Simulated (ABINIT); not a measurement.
**BN (P6_3/mmc): making up for missing bands**

Aim: few bands, with and without a completion of the sum over empty states, for BN (P6_3/mmc).

Program: ABINIT 10.8.3. Level of theory: PBE and many-body steps on it, plane waves. Results are calculated unless marked as measured.

## (1) The structure

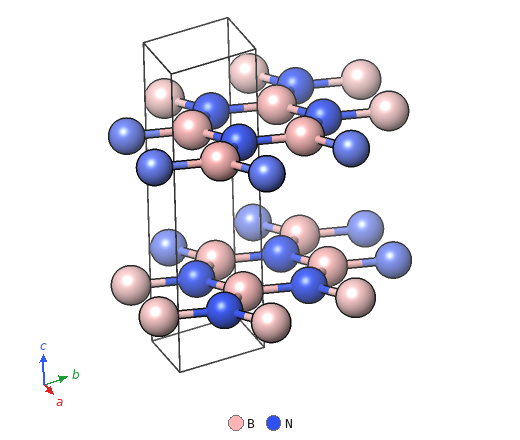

The starting structure, seen slightly off an axis (boron pink, nitrogen blue). 2×2×1 cells are drawn. Some periodic images of atoms are drawn too.

Coordinates:

```cif
data_structure
_symmetry_space_group_name_H-M 'P6_3/mmc'
_symmetry_Int_Tables_number 194
_cell_length_a 2.5040
_cell_length_b 2.5040
_cell_length_c 6.6612
_cell_angle_alpha 90.000
_cell_angle_beta 90.000
_cell_angle_gamma 120.000
_cell_volume 36.17
loop_
_atom_site_label
_atom_site_type_symbol
_atom_site_symmetry_multiplicity
_atom_site_Wyckoff_symbol
_atom_site_fract_x
_atom_site_fract_y
_atom_site_fract_z
_atom_site_occupancy
B1 B 2 c 0.33333 0.66667 0.25000 1
N1 N 2 d 0.33333 0.66667 0.75000 1
```

The cell and positions come from the Crystallography Open Database and are kept as given unless a step says otherwise.

## (2) Empty states on the mesh, 6×6×2 mesh, 123 bands

This step: ABINIT 10.8.3; DFT, PBE, plane waves, norm-conserving pseudopotentials.

The sums over transitions need many empty states on a uniform mesh; this step solves for them.

run.abi

```
acell 3*1.0 Angstrom
rprim 
  2.503989999987 0.000000000003 0.000000000000
  -1.251994999996 2.168518950810 0.000000000000
  0.000000000000 0.000000000000 6.661200000000
ntypat 2
znucl 5 7
natom 4
typat 1 1 2 2
xred 
  0.333333333333 0.666666666667 0.250000000000
  0.666666666667 0.333333333333 0.750000000000
  0.333333333333 0.666666666667 0.750000000000
  0.666666666667 0.333333333333 0.250000000000
pp_dirpath "pseudos"
pseudos "B.upf, N.upf"
ecut 36
ngkpt 6 6 2
nshiftk 1
shiftk 0 0 0
kptopt 1
chksymbreak 0
irdden 1
istwfk *1
nband 123
prtvol 0
optdriver 6
gwr_task "HDIAGO"
paral_kgb 0
occopt 1
indata_prefix "in"
outdata_prefix "out"
tmpdata_prefix "tmp"
```

Run with:

```console
$ OMP_NUM_THREADS=1 mpirun -n 8 abinit run.abi > log
```

What it wrote:

```text
.Version 10.8.3 of ABINIT. v10.8.2 released Aug 2026.

 Symmetries : space group P6_3/m m c (#194); Bravais hP (primitive hexag.)
[... echo of the input left out ...]
== DATASET  1 ==================================================================
-   mpi_nproc: 8, omp_nthreads: 1 (-1 if OMP is not activated)

--- !DatasetInfo
iteration_state: {dtset: 1, }
dimensions: {natom: 4, nkpt: 14, mband: 123, nsppol: 1, nspinor: 1, nspden: 1, mpw: 2542, }
cutoff_energies: {ecut:  36.0, pawecutdg:  -1.0, }
[...]
Indirect band gap semiconductor
 Fundamental gap:     4.314 (eV)
   VBM:     2.782 (eV) at k: [ 3.3333E-01,  3.3333E-01,  5.0000E-01]
   CBM:     7.096 (eV) at k: [ 5.0000E-01,  0.0000E+00,  0.0000E+00]
 Direct gap:         4.670 (eV) at k: [ 3.3333E-01,  3.3333E-01,  5.0000E-01]

== END DATASET(S) ==============================================================
================================================================================

 -outvars: echo values of variables after computation  --------
           etotal      0.0000000000E+00
            nband         123
             nkpt          14
          spgroup         194
 [... the other variables as echoed above ...]

 Calculation completed.
```

The job ended after 1.7 min (8 MPI ranks of Arm Neoverse N1, shared host; peak memory 3.2 GiB; 14 min of CPU time).

Numbers from this step:

* gap: 4.314 eV
* k of the valence top: 0.3333, 0.3333, 0.5
* k of the conduction bottom: 0.5, 0, 0
* least direct gap: 4.670 eV
* k points computed: 14
* lowest point of the top converged band, above the valence top: 107.8822 eV

On this mesh the gap is 4.314 eV.

The density comes from a self-consistent run that is not shown.

## (3) Screening, 6×6×2 mesh, 115 bands, screening to 190.5 eV

The RPA dielectric matrix is built and inverted for each q.

This step: RPA screening on PBE, plane waves, norm-conserving pseudopotentials.

run.abi: that of step 2 with these lines changed.

```diff
@@ -22,10 +22,11 @@
 chksymbreak 0
-irdden 1
 istwfk *1
-nband 123
-prtvol 0
-optdriver 6
-gwr_task "HDIAGO"
-paral_kgb 0
 occopt 1
+irdwfk 1
+optdriver 3
+nband 115
+ecuteps 7
+inclvkb 2
+awtr 1
+symchi 1
 indata_prefix "in"
```

What it wrote:

```text
.Version 10.8.3 of ABINIT. v10.8.2 released Aug 2026.

 Symmetries : space group P6_3/m m c (#194); Bravais hP (primitive hexag.)
[... echo of the input left out ...]
== DATASET  1 ==================================================================
-   mpi_nproc: 8, omp_nthreads: 1 (-1 if OMP is not activated)

--- !DatasetInfo
iteration_state: {dtset: 1, }
dimensions: {natom: 4, nkpt: 14, mband: 115, nsppol: 1, nspinor: 1, nspden: 1, mpw: 2542, }
cutoff_energies: {ecut:  36.0, pawecutdg:  -1.0, }
electrons: {nelect:   1.60000000E+01, charge:   0.00000000E+00, occopt:   1.00000000E+00, tsmear:   1.00000000E-02, }

 SCREENING: Calculation of the susceptibility and dielectric matrices

 Based on a program developped by R.W. Godby, V. Olevano, G. Onida, and L. Reining.
 Incorporated in ABINIT by V. Olevano, G.-M. Rignanese, and M. Torrent.
.Using double precision arithmetic ; gwpc =  8

[... cell and pseudopotentials left out ...]
--------------------------------------------------------------------------------

 ==== K-mesh for the wavefunctions ====
 Number of points in the irreducible wedge :    14
[... list of points left out ...]
 Together with 24 symmetry operations and time-reversal symmetry
 yields    72 points in the full Brillouin Zone.

 ==== Q-mesh for the screening function ====
 Number of points in the irreducible wedge :    14
[... list of points left out ...]
 Together with 24 symmetry operations and time-reversal symmetry
 yields    72 points in the full Brillouin Zone.

 setmesh: FFT mesh size selected  =    15x   15x   50
          total number of points  =        11250

 vcoul_init : cutoff-mode = AUXILIARY_FUNCTION
 q-points for optical limit:   1
     1)      0.000010    0.000020    0.000030

- screening: taking advantage of time-reversal symmetry
- Maximum band index for partially occupied states nbvw = 8
- Remaining bands to be divided among processors   nbcw = 107
- Number of bands treated by each node ~13

 Number of electrons calculated from density =   16.0000; Expected =   16.0000
 average of density, n =  0.065550
 r_s =    1.5386
 omega_plasma =   24.6969 [eV]

 calculating chi0 at frequencies [eV] :
  1    0.000000E+00    0.000000E+00
  2    0.000000E+00    2.469694E+01

--------------------------------------------------------------------------------
  q-point number  1        q = ( 0.000000, 0.000000, 0.000000) [r.l.u.]
--------------------------------------------------------------------------------
[... chi0 elements left out ...]
 For q-point:  0.000010 0.000020 0.000030
  dielectric constant =   4.2268
  dielectric constant without local fields =   4.5515

  Average fulfillment of the sum rule on Im[epsilon] for q-point    1 :     86.83  [%]
[... wings left out ...]
  q-point number  2        q = ( 0.166667, 0.000000, 0.000000) [r.l.u.]
--------------------------------------------------------------------------------
[... chi0 elements left out ...]
  Average fulfillment of the sum rule on Im[epsilon] for q-point    2 :     91.96  [%]

 [... 12 further q-points ...]
```

Elapsed: 73 s, on 8 MPI ranks; peak memory 1.1 GiB.

This step gave:

| Property | Result |
| --- | --- |
| ε∞ with local fields, on this mesh, along the program's q direction | 4.227 |
| the same without local fields | 4.551 |
| plasma frequency | 24.70 eV |
| plane waves in the screening matrix | 213 |

Local fields lower ε∞ by 7 %. On a Γ-centred mesh this coarse the value itself is usually too large, while a short band sum pulls it down.

## (4) 115 bands

The self-energy is evaluated for the states that the input lists, and the levels follow from it, in one-shot runs by the linearised quasiparticle equation.

This step: G0W0 on PBE, plane waves, norm-conserving pseudopotentials.

run.abi: that of step 3 with these lines changed.

```diff
@@ -25,8 +25,19 @@
 irdwfk 1
-optdriver 3
+optdriver 4
 nband 115
+gwcalctyp 0
+ecutsigx 36
+symsigma 1
+nkptgw 3
+kptgw 
+  0.3333333333 0.3333333333 0.5000000000
+  0.5000000000 0.0000000000 0.0000000000
+  0.0000000000 0.0000000000 0.0000000000
+bdgw 
+  7 10
+  7 10
+  7 10
 ecuteps 7
-inclvkb 2
-awtr 1
-symchi 1
+irdscr 1
+ppmodel 1
 indata_prefix "in"
```

What it wrote:

```text
.Version 10.8.3 of ABINIT. v10.8.2 released Aug 2026.

 Symmetries : space group P6_3/m m c (#194); Bravais hP (primitive hexag.)
[... echo of the input left out ...]
== DATASET  1 ==================================================================
-   mpi_nproc: 8, omp_nthreads: 1 (-1 if OMP is not activated)

--- !DatasetInfo
iteration_state: {dtset: 1, }
dimensions: {natom: 4, nkpt: 14, mband: 115, nsppol: 1, nspinor: 1, nspden: 1, mpw: 2542, }
cutoff_energies: {ecut:  36.0, pawecutdg:  -1.0, }
electrons: {nelect:   1.60000000E+01, charge:   0.00000000E+00, occopt:   1.00000000E+00, tsmear:   1.00000000E-02, }

 SIGMA: Calculation of the GW corrections

 Based on a program developped by R.W. Godby, V. Olevano, G. Onida, and L. Reining.
 Incorporated in ABINIT by V. Olevano, G.-M. Rignanese, and M. Torrent.
.Using double precision arithmetic ; gwpc =  8

[... cell and pseudopotentials left out ...]
--------------------------------------------------------------------------------

 ==== K-mesh for the wavefunctions ====
 Number of points in the irreducible wedge :    14
[... list of points left out ...]
 Together with 24 symmetry operations and time-reversal symmetry
 yields    72 points in the full Brillouin Zone.

 ==== Q-mesh for screening function ====
 Number of points in the irreducible wedge :    14
[... list of points left out ...]
 Together with 24 symmetry operations and time-reversal symmetry
 yields    72 points in the full Brillouin Zone.

 vcoul_init : cutoff-mode = AUXILIARY_FUNCTION
 q-points for optical limit:   1
     1)      0.000010    0.000020    0.000030
 setmesh: FFT mesh size selected  =    24x   24x   72
          total number of points  =        41472

 Number of electrons calculated from density =   16.0000; Expected =   16.0000
 average of density, n =  0.065550
 r_s =    1.5386
 omega_plasma =   24.6969 [eV]

 === KS Band Gaps ===
  >>>> For spin  1
   Minimum direct gap =   4.6696 [eV], located at k-point      :   0.3333  0.3333  0.5000
   Fundamental gap    =   4.3142 [eV], Top of valence bands at :   0.3333  0.3333  0.5000
                                       Bottom of conduction at :   0.5000  0.0000  0.0000
 SIGMA fundamental parameters:
 PLASMON POLE MODEL  1
 number of plane-waves for SigmaX                 2481
 number of plane-waves for SigmaC and W            213
 number of plane-waves for wavefunctions          2481
 number of bands                                   115
 number of independent spin polarizations            1
 number of spinorial components                      1
 number of k-points in IBZ                          14
 number of q-points in IBZ                          14
 number of symmetry operations                      24
 number of k-points in BZ                           72
 number of q-points in BZ                           72
 number of frequencies for dSigma/dE                 9
 frequency step for dSigma/dE [eV]                0.25
 number of omega for Sigma on real axis              0
 max omega for Sigma on real axis  [eV]           0.00
 zcut for avoiding poles [eV]                     0.10

 EPSILON^-1 parameters (SCR file):
 dimension of the eps^-1 matrix on file            213
 dimension of the eps^-1 matrix used               213
 number of plane-waves for wavefunctions          2481
 number of bands                                   115
 number of q-points in IBZ                          14
 number of frequencies                               2
 number of real frequencies                          1
 number of imag frequencies                          1

 matrix elements of self-energy operator (all in [eV])

 Perturbative Calculation

--- !SelfEnergy_ee
iteration_state: {dtset: 1, }
kpoint     : [   0.333,    0.333,    0.500, ]
spin       : 1
KS_gap     :    4.670
QP_gap     :    6.114
Delta_QP_KS:    1.444
data: !SigmaeeData |
     Band     E0 <VxcDFT>   SigX SigC(E0)      Z dSigC/dE  Sig(E)    E-E0       E
        7   2.782 -16.631 -20.009   2.541   0.801  -0.249 -17.301  -0.670   2.112
        8   2.782 -16.631 -20.009   2.541   0.801  -0.249 -17.301  -0.670   2.112
        9   7.451 -10.920  -5.614  -4.371   0.828  -0.208 -10.146   0.774   8.226
       10   7.451 -10.920  -5.614  -4.371   0.828  -0.208 -10.146   0.774   8.226

--- !SelfEnergy_ee
iteration_state: {dtset: 1, }
kpoint     : [   0.500,    0.000,    0.000, ]
spin       : 1
KS_gap     :    4.750
QP_gap     :    6.139
Delta_QP_KS:    1.389
data: !SigmaeeData |
     Band     E0 <VxcDFT>   SigX SigC(E0)      Z dSigC/dE  Sig(E)    E-E0       E
        7   1.355 -14.859 -18.688   2.660   0.801  -0.249 -15.795  -0.937   0.419
        8   2.345 -16.390 -19.991   2.678   0.799  -0.252 -17.127  -0.737   1.608
[...]
--- !SelfEnergy_ee
iteration_state: {dtset: 1, }
kpoint     : [   0.000,    0.000,    0.000, ]
spin       : 1
KS_gap     :    6.581
QP_gap     :    7.707
Delta_QP_KS:    1.126
data: !SigmaeeData |
     Band     E0 <VxcDFT>   SigX SigC(E0)      Z dSigC/dE  Sig(E)    E-E0       E
[...]
8   1.476 -18.428 -22.813   3.272   0.807  -0.238 -19.326  -0.898   0.578
        9   8.056  -8.606  -4.434  -3.903   0.849  -0.178  -8.378   0.228   8.284
       10  13.045 -13.670  -7.110  -4.986   0.801  -0.249 -12.409   1.261  14.306

== END DATASET(S) ==============================================================
================================================================================

 -outvars: echo values of variables after computation  --------
           etotal      0.0000000000E+00
            nband         115
             nkpt          14
          spgroup         194
 [... the other variables as echoed above ...]

 Calculation completed.
```

The job ended after 19 s (8 MPI ranks; peak memory 1.2 GiB; 2.5 min of CPU time).

This step gave:

| Item | Value |
| --- | --- |
| G0W0 gap on the points computed | 5.635 eV |
| starting gap on the mesh | 4.314 eV |
| k of the valence top | 0.3333, 0.3333, 0.5 |
| k of the conduction bottom | 0.5, 0, 0 |
| Z at the valence top | 0.801 |
| Z at the conduction bottom | 0.835 |
| least direct G0W0 gap on the computed points | 6.114 eV |

The gap on the mesh goes from 4.31 eV to 5.63 eV, a correction of +1.32 eV.

## (5) Screening, 6×6×2 mesh, 17 bands, screening to 190.5 eV

This step: RPA screening on PBE, plane waves, norm-conserving pseudopotentials.

run.abi: that of step 4 with these lines changed.

```diff
@@ -25,19 +25,8 @@
 irdwfk 1
-optdriver 4
-nband 115
-gwcalctyp 0
-ecutsigx 36
-symsigma 1
-nkptgw 3
-kptgw 
-  0.3333333333 0.3333333333 0.5000000000
-  0.5000000000 0.0000000000 0.0000000000
-  0.0000000000 0.0000000000 0.0000000000
-bdgw 
-  7 10
-  7 10
-  7 10
+optdriver 3
+nband 17
 ecuteps 7
-irdscr 1
-ppmodel 1
+inclvkb 2
+awtr 1
+symchi 1
 indata_prefix "in"
```

What it wrote:

```text
.Version 10.8.3 of ABINIT. v10.8.2 released Aug 2026.

 Symmetries : space group P6_3/m m c (#194); Bravais hP (primitive hexag.)
[... echo of the input left out ...]
== DATASET  1 ==================================================================
-   mpi_nproc: 8, omp_nthreads: 1 (-1 if OMP is not activated)

--- !DatasetInfo
iteration_state: {dtset: 1, }
dimensions: {natom: 4, nkpt: 14, mband: 17, nsppol: 1, nspinor: 1, nspden: 1, mpw: 2542, }
cutoff_energies: {ecut:  36.0, pawecutdg:  -1.0, }
electrons: {nelect:   1.60000000E+01, charge:   0.00000000E+00, occopt:   1.00000000E+00, tsmear:   1.00000000E-02, }

 SCREENING: Calculation of the susceptibility and dielectric matrices

 Based on a program developped by R.W. Godby, V. Olevano, G. Onida, and L. Reining.
 Incorporated in ABINIT by V. Olevano, G.-M. Rignanese, and M. Torrent.
.Using double precision arithmetic ; gwpc =  8

[... cell and pseudopotentials left out ...]
--------------------------------------------------------------------------------

 ==== K-mesh for the wavefunctions ====
 Number of points in the irreducible wedge :    14
[... list of points left out ...]
 Together with 24 symmetry operations and time-reversal symmetry
 yields    72 points in the full Brillouin Zone.

 ==== Q-mesh for the screening function ====
 Number of points in the irreducible wedge :    14
[... list of points left out ...]
 Together with 24 symmetry operations and time-reversal symmetry
 yields    72 points in the full Brillouin Zone.

 setmesh: FFT mesh size selected  =    15x   15x   50
          total number of points  =        11250

 vcoul_init : cutoff-mode = AUXILIARY_FUNCTION
 q-points for optical limit:   1
     1)      0.000010    0.000020    0.000030

- screening: taking advantage of time-reversal symmetry
- Maximum band index for partially occupied states nbvw = 8
- Remaining bands to be divided among processors   nbcw = 9
- Number of bands treated by each node ~1

 Number of electrons calculated from density =   16.0000; Expected =   16.0000
 average of density, n =  0.065550
 r_s =    1.5386
 omega_plasma =   24.6969 [eV]

 calculating chi0 at frequencies [eV] :
  1    0.000000E+00    0.000000E+00
  2    0.000000E+00    2.469694E+01

--------------------------------------------------------------------------------
  q-point number  1        q = ( 0.000000, 0.000000, 0.000000) [r.l.u.]
--------------------------------------------------------------------------------
[... chi0 elements left out ...]
 For q-point:  0.000010 0.000020 0.000030
  dielectric constant =   4.1475
  dielectric constant without local fields =   4.4029

  Average fulfillment of the sum rule on Im[epsilon] for q-point    1 :     24.77  [%]
[... wings left out ...]
  q-point number  2        q = ( 0.166667, 0.000000, 0.000000) [r.l.u.]
--------------------------------------------------------------------------------
[... chi0 elements left out ...]
  Average fulfillment of the sum rule on Im[epsilon] for q-point    2 :     51.74  [%]

 [... 12 further q-points ...]
```

Wall time 14 s (8 MPI ranks); peak memory 0.76 GiB.

Numbers from this step:

- ε∞ with local fields, on this mesh, along the program's q direction: 4.147
- the same without local fields: 4.403
- plasma frequency: 24.70 eV
- plane waves in the screening matrix: 213

[end of part 1 of 2]

[Paths, hosts, dates, memory and timing lines, banners, echoed tables and standing remarks are left out of the program output.]

[Logs are printed without paths, hosts, clocks, repeated set-up lines and the standing remarks that a program may print on its own settings, such as how far it seeks lower states.]

[Runs of the session that timed out or met a known fault of the program may be left out.]

[Hosts, paths, dates, database ids (printed as entryN), source tags and the programs' standing remarks are cut or masked in the printed files.]

[G0W0 gaps are taken among the corrected bands and points alone; a level outside them can change the order at an edge.]

[Where the unnamed code stands beside ABINIT at settings called matched, ABINIT's density can come from a denser mesh and the files from another edition; pairs whose starting gaps differed by over 0.03 eV were left out, so agreement reads better than it is.]
